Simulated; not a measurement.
**Single-point calculation of CdHg2Se3**

- system: CdHg2Se3 (C2, 6 atoms in the cell)
- method: DFT, PBE, plane waves, PAW, no spin polarisation

The structure was made by a generator, so it may or may not be a known phase. Figures and captions count atoms from 1; the log counts them from 0 in places.

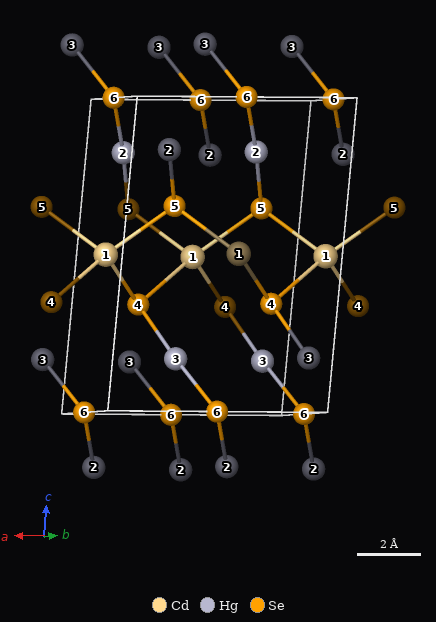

Fig. 1: The input geometry (ball-and-stick view of the cell 2 times as large as that of the calculation, set on its symmetry axes, seen at an oblique angle; neighbours outside the cell are drawn fainter; atoms are numbered from 1 in the order of the input). An atom can appear more than once, as a periodic image. Near neighbours in the periodic cell (some may lie outside the picture): Cd has 4 Se at 2.68 to 2.76 Å; Hg has 2 Se at 2.51 to 2.52 Å; Se has 2 Cd at 2.68 to 2.76 Å and 1 Hg at 2.51 Å; Se has 2 Hg at 2.52 Å.

## Summary

```csv
quantity,value
outcome,converged
space group (tolerance 0.01 Å),C2 (5)
electrons treated,108
free energy,−52290.4388 eV
Fermi energy,7.713 eV
gap on the k-point mesh,1.13 eV
pressure,−0.01 GPa
largest force (length of the vector),0.007 eV/Å
hardware,"1 thread of Intel Xeon (Granite Rapids), 176 GiB of memory available, shared host"
wall time,30 s
peak memory,0.8 GiB
```

Settings chosen away from the usual ones: scf.occupations.width removed; scf.occupations.method set to tetrahedron (from gaussian); kpoints.mp_grid.shift set to [0.5, 0.5, 0.5]. Spin–orbit coupling is left out, which matters for Hg.

## Input
```yaml
crystal:
  lattice:
    - [3.6762604083, -2.3664496692, 0.005341524]
    - [3.6762604083, 2.3664496692, 0.005341524]
    - [-1.0006212014, 0.0, 10.0137647592]
  atoms:
    - { symbol: Cd, position: [0.3626763838, 0.6373236162, 0.5] }
    - { symbol: Hg, position: [0.7179739348, 0.0038529631, 0.8293693201] }
    - { symbol: Hg, position: [0.9961470369, 0.2820260652, 0.1706306799] }
    - { symbol: Se, position: [0.4655528964, 0.053370102, 0.3459248118] }
    - { symbol: Se, position: [0.946629898, 0.5344471036, 0.6540751882] }
    - { symbol: Se, position: [0.5110198501, 0.4889801499, 0.0] }
basis:
  ecutwfc: 420
kpoints:
  mp_grid: { grid: [8, 8, 4], shift: [0.5, 0.5, 0.5] }
hamiltonian:
  xc: pbe
scf:
  occupations: { method: tetrahedron }
output:
  forces: true
  eigenvalues: true
  stress: true
```

Run as:
```bash
dft run input.yaml --threads 1 --pin off --max-ram 2560MiB --backend cpu --events-out ev --progress --plain --runs-dir out
```

## Log
```
Warning: output.forces, output.stress, relax.cell or npt_langevin: where a Kohn–Sham band that disperses or a degenerate level is filled in part under the method tetrahedron, the forces or the stress that this run publishes need not agree with its energy (scf.occupations.method in the input reference, under Limitations); prefer a smearing scheme for the forces or the stress
Engine: dft, x86_64-unknown-linux-gnu
Pseudopotentials: kind: paw
Pseudopotential: Cd, paw, valence charge 20, recommended cutoff 420 eV (normal), Cd.paw
Pseudopotential: Hg, paw, valence charge 20, recommended cutoff 420 eV (normal), Hg.paw
Pseudopotential: Se, paw, valence charge 16, recommended cutoff 420 eV (normal), Se.paw
Functional definition: PBE
  parameter kappa = 0.804
  parameter beta = 0.06672455060314922
  exchange = pbe_x(kappa = kappa, mu = beta*pi^2/3)
  correlation = pbe_c(beta = beta)
Crystal: 6 atoms, lattice volume = 174.258 Å³
Basis set: ecut = 420 eV, 3403 PW (Γ), exchange–correlation on 60×60×144 points (8 copies of the dense FFT grid, shifted against one another)
Bands: 65, of which v1, the nominal top of the filled ones, is band 54 counted from 1 (53 counted from 0)
Symmetry: 2 space group operations
Space group: C2 (ITA 5), of the structure as read, at distance tolerance 5.6e-5 Å
k-points: 72 of 256 (time reversal used)
Non-local potential: Cd, projectors of the file, l = 0: 3, l = 1: 2, l = 2: 2, l = 3: 1
Non-local potential: Hg, projectors of the file, l = 0: 3, l = 1: 2, l = 2: 2, l = 3: 1
Non-local potential: Se, projectors of the file, l = 0: 2, l = 1: 2, l = 2: 3, l = 3: 1
PAW form: soft (Blöchl's): semilocal exchange-correlation on the pseudo side does not see the compensation charge
PAW one-centre angular grid: Cd, 590 points (default); XC on 64 Gauss nodes
PAW one-centre angular grid: Hg, 590 points (default); XC on 64 Gauss nodes
PAW one-centre angular grid: Se, 590 points (default); XC on 64 Gauss nodes
Initial density: superposition of atomic densities (neutral atoms: chi_scale 0, normalization atom), corrected by the library's trained network
Initial wavefunctions: pseudopotential atomic-orbital guess
Functional: x = pbe(κ = 0.804, μ = 0.2195149727645171), c = pbe(β = 0.06672455060314922)
SCF iter   1: F=—  HF=-52290.436642 eV  |F-HF|=—  |Δ(HF+E_count)|=         —  Δρ=1.63e-3  dr2=1.43e-2  ethr=1.77e-3  ⟨swp⟩=6.0  Hψ=16452  notcnv=0  defer=12
preconditioner: auto → Resta (q_TF=auto, 2.519 Å⁻¹)  ε∞=4.6  [insulator: Δε(μ)=1.186 eV  Ē_g=10.939 eV  n_scr=44 (ndim 8)  ℏωp=20.7 eV  f_vac=0.117  ε∞_Penn≈4.6]
SCF iter   2: F=—  HF=-52290.438598 eV  |F-HF|=—  |Δ(HF+E_count)|=   1.96e-3  Δρ=7.26e-4  dr2=1.10e-3  ethr=1.32e-5  ⟨swp⟩=2.2  Hψ=7763  notcnv=0  defer=388
SCF iter   3: F=—  HF=-52290.438676 eV  |F-HF|=—  |Δ(HF+E_count)|=   7.78e-5  Δρ=3.52e-4  dr2=2.69e-4  ethr=1.01e-6  ⟨swp⟩=2.0  Hψ=7720  notcnv=0  defer=388
SCF iter   4: F=—  HF=-52290.438751 eV  |F-HF|=—  |Δ(HF+E_count)|=   7.52e-5  Δρ=1.13e-4  dr2=3.06e-5  ethr=2.49e-7  ⟨swp⟩=2.1  Hψ=7728  notcnv=0  defer=388
SCF iter   5: F=—  HF=-52290.438770 eV  |F-HF|=—  |Δ(HF+E_count)|=   1.91e-5  Δρ=4.01e-5  dr2=3.60e-6  ethr=2.84e-8  ⟨swp⟩=2.1  Hψ=7727  notcnv=0  defer=388
SCF iter   6: F=—  HF=-52290.438773 eV  |F-HF|=—  |Δ(HF+E_count)|=   3.23e-6  Δρ=1.10e-5  dr2=2.64e-7  ethr=3.34e-9  ⟨swp⟩=2.6  Hψ=6777  notcnv=0  defer=388
SCF iter   7: F=-52290.438774 eV  HF=-52290.438774 eV  |F-HF|=2.26e-8  |Δ(HF+E_count)|=   2.80e-7  Δρ=3.29e-6  dr2=2.32e-8  ethr=9.26e-11  ⟨swp⟩=6.8  Hψ=19909  notcnv=0
SCF 1 converged in 7 iterations: F = -52290.438774 eV  dr2 = 2.32e-8
  greatest PAW one-centre occupation: 1.000 electrons in one spin orbital (limit 2), on the Hg atom at site 2 (counted from 0), in its partial waves of l = 0
SCF converged after 7 iterations
Stability not checked: this state was not tested for a lower state beside it, because cold or Methfessel-Paxton smearing, or corrected tetrahedra, fill the levels in a way that the test cannot read (fill_not_monotonic; see scf.lower_state_search)
Free energy (F): -52290.438774 eV
Harris-Foulkes:  -52290.438774 eV  (|F-HF|=2.26e-8)
Internal energy: -52290.438774 eV  (E = F + TS)
E sigma→0 (E₀):  -52290.438774 eV
Fermi energy:    7.713154 eV
--- Per-component energies (eV) ---
  E_band       = -2673.253759
  E_kinetic    = 2063.950621
  E_local      = -17677.798773  (includes V_loc(G=0)·N_el)
  E_nonlocal   = -1607.533433
  E_hartree    = 8176.785087
  E_xc         = -927.876716
  E_vxc        = -1037.430274  (∫ρ·V_xc dr)
  E_paw        = -29707.036473  (= ΣΔE_a)
  E_vpaw       = -768.022663  (= ΣTr[D̂ρ^β])
  E_aug_tail   = 0.000074  (compensation charges beyond the density's cutoff)
  E_ewald      = -12610.929161
  E_smearing   = -0.000000  (= −TS)
  E_closure    = 0.000000  (closes the sum)
  Σ components = -52290.438774   (vs F -52290.438774, Δ=0.00e0)
--- Forces (eV/Å), atoms counted from 1 ---
  atom   1  Cd     0.00000000     0.00003856    -0.00000000
  atom   2  Hg    -0.00095366    -0.00169178     0.00206812
  atom   3  Hg     0.00095366    -0.00169178    -0.00206812
  atom   4  Se    -0.00715046     0.00111631     0.00099306
  atom   5  Se     0.00715046     0.00111631    -0.00099306
  atom   6  Se     0.00000000     0.00108445    -0.00000000
  max |Σ_I F_I| component: 2.79e-5 eV/Å
--- Stress (GPa, compression-positive) ---
       -0.023635       0.000000       0.014406
        0.000000       0.025934       0.000000
        0.014405       0.000000      -0.019290
  P = ⅓ Tr σ = -0.0057 GPa (-0.057 kbar)
--- Band table (eV; the first three rows and the last of 72) ---
  k-point 0: bands = ["-106.5377", "-106.5376", "-93.9685", "-55.1034", "-55.1029", "-55.0554", "-55.0372", "-55.0153", "-54.9597", "-54.9594", "-54.9085", "-54.9085", "-39.3052", "-39.3013", "-39.1724", "-39.1544", "-39.1543", "-39.1498", "-39.1350", "-39.1350", "-39.1161", "-39.1005", "-39.1005", "-39.0277", "-39.0277", "-39.0236", "-39.0236", "-5.0393", "-4.5501", "-4.2795", "-0.1470", "0.0204", "0.0324", "0.0547", "0.1273", "0.7878", "1.0708", "1.3116", "1.3527", "1.4598", "1.4823", "1.7324", "1.7472", "1.7814", "1.7979", "3.6605", "4.0052", "5.7262", "6.1549", "6.5570", "6.9520", "7.2669", "7.4275", "7.6515", "8.9926", "10.4980", "10.7569", "11.7090", "12.3762", "13.3213", "13.5194", "13.8738", "14.4708", "15.0815", "15.8108"]
  k-point 1: bands = ["-106.5377", "-106.5376", "-93.9685", "-55.1034", "-55.1029", "-55.0554", "-55.0372", "-55.0153", "-54.9597", "-54.9594", "-54.9085", "-54.9085", "-39.3052", "-39.3013", "-39.1724", "-39.1544", "-39.1543", "-39.1498", "-39.1350", "-39.1350", "-39.1161", "-39.1005", "-39.1005", "-39.0277", "-39.0277", "-39.0236", "-39.0236", "-4.9548", "-4.7467", "-4.1579", "-0.1571", "0.0173", "0.0445", "0.0598", "0.1268", "0.7072", "1.0707", "1.3079", "1.3936", "1.4695", "1.4828", "1.7321", "1.7474", "1.7821", "1.7983", "3.5518", "4.4748", "5.1662", "6.2003", "6.6478", "6.9197", "7.2606", "7.4178", "7.6732", "9.5350", "9.9765", "10.6536", "11.6824", "13.0533", "13.3692", "13.5419", "13.9643", "13.9881", "14.9592", "15.7140"]
  k-point 2: bands = ["-106.5377", "-106.5376", "-93.9685", "-55.1034", "-55.1029", "-55.0554", "-55.0372", "-55.0153", "-54.9597", "-54.9594", "-54.9085", "-54.9085", "-39.3052", "-39.3013", "-39.1724", "-39.1544", "-39.1543", "-39.1498", "-39.1350", "-39.1350", "-39.1161", "-39.1005", "-39.1005", "-39.0277", "-39.0277", "-39.0236", "-39.0236", "-4.9805", "-4.7028", "-4.1780", "-0.1590", "0.0016", "0.0501", "0.0579", "0.1265", "0.7640", "1.0620", "1.3041", "1.3751", "1.4646", "1.4849", "1.7319", "1.7460", "1.7820", "1.7982", "3.5450", "4.3750", "5.2920", "6.2067", "6.6923", "6.8498", "7.2504", "7.4615", "7.6961", "9.2848", "10.1576", "10.6824", "11.6945", "12.9395", "13.2831", "13.4488", "13.8474", "14.3097", "15.0442", "15.7458"]
  k-point 71: bands = ["-106.5377", "-106.5376", "-93.9685", "-55.1034", "-55.1029", "-55.0554", "-55.0372", "-55.0154", "-54.9597", "-54.9594", "-54.9086", "-54.9086", "-39.3052", "-39.3013", "-39.1724", "-39.1544", "-39.1543", "-39.1497", "-39.1350", "-39.1349", "-39.1161", "-39.1005", "-39.1005", "-39.0277", "-39.0277", "-39.0236", "-39.0235", "-4.6841", "-4.3576", "-4.2208", "-0.0220", "0.0680", "0.1226", "0.1442", "0.1578", "0.9721", "1.1488", "1.3434", "1.4021", "1.4755", "1.5612", "1.8056", "1.8096", "1.8212", "1.8588", "3.6060", "4.1045", "4.3705", "5.1830", "5.6202", "5.8252", "6.0291", "6.5049", "7.0592", "9.7538", "10.3217", "10.7823", "11.1475", "12.0693", "12.5658", "13.7680", "14.4335", "15.0132", "15.7340", "16.2395"]
```

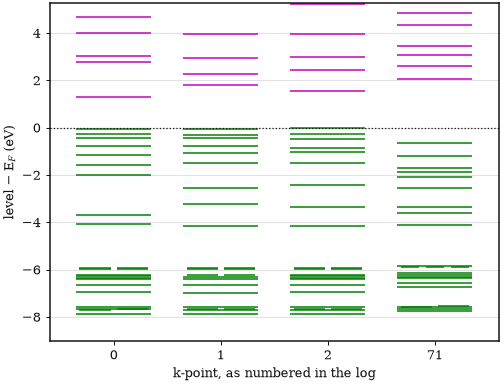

Fig. 2: Kohn–Sham levels near the Fermi level (dotted) at the few k-points that the log prints; levels within 0.02 eV of each other stand side by side. Among these points the highest filled and lowest empty levels are 1.30 eV apart; the gap on the full mesh, 1.13 eV, has an edge at a point that isn't printed.
